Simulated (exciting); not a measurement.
Two BSE runs for the F K edge of PbBrF, space group P4/nmm. Run A: exciting, all-electron LAPW+lo, LDA, exchange and screened direct term (singlet BSE), 3×3×2 shifted k points, 44 conduction bands, |G+q| up to 3 bohr⁻¹, full RPA screening with nempty = 79, Lorentzian half width 0.45 eV. Run B differs in one setting: k mesh, kernel cutoff, basis, band set, screening or width.

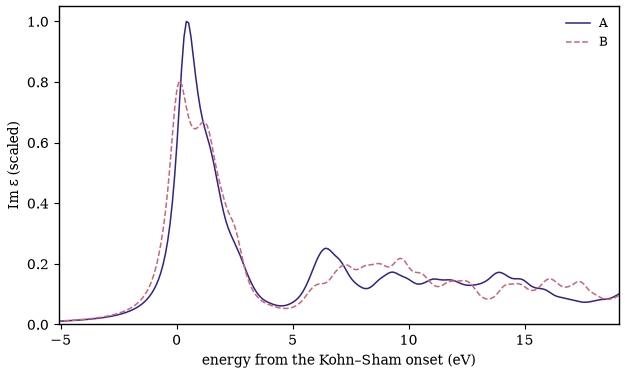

Energy from the Kohn–Sham onset, core level to the lowest empty state found on the meshes used; one zero for both, scaled to A's maximum.

The database entry behind the starting cell is an old determination (1932), so it need not match the best structure at ambient conditions.

Which is the likeliest?

The k mesh from 3×3×2 to 2×2×1. The spectrum differs from run A by 25 % r.m.s. The highest maximum lies at 0.1 eV (0.80), against 0.4 eV (1.00). The first bright state moves from 0.18 to -0.59 eV. The lowest bare transition of this run lies at 0.37 eV, against 0.60. A coarse mesh samples few band energies, and it inflates the long-range part of the attraction. Other settings could leave a like mark; this is the change that was made.

Measured cost of the runs behind these results (exciting, LDA, LAPW, PbBrF, 6 atoms), all on 4 MPI ranks of Intel Xeon at 2.50GHz (Skylake/Cascade Lake), shared host:

| run | k-mesh | empty bands | wall time |
| --- | --- | --- | --- |
| SCF | 4×4×2 | – | 1.8 min |
| core-level BSE | 3×3×2 | 44 | 20 min |
| core-level BSE (altered settings) | 2×2×1 | 44 | 4.3 min |

Each time is that of one step. Some steps read the files of earlier runs, which need not all be listed here.

[Hosts, paths, dates, database ids (printed as entryN), source tags and the programs' standing remarks are cut or masked in the printed files.]
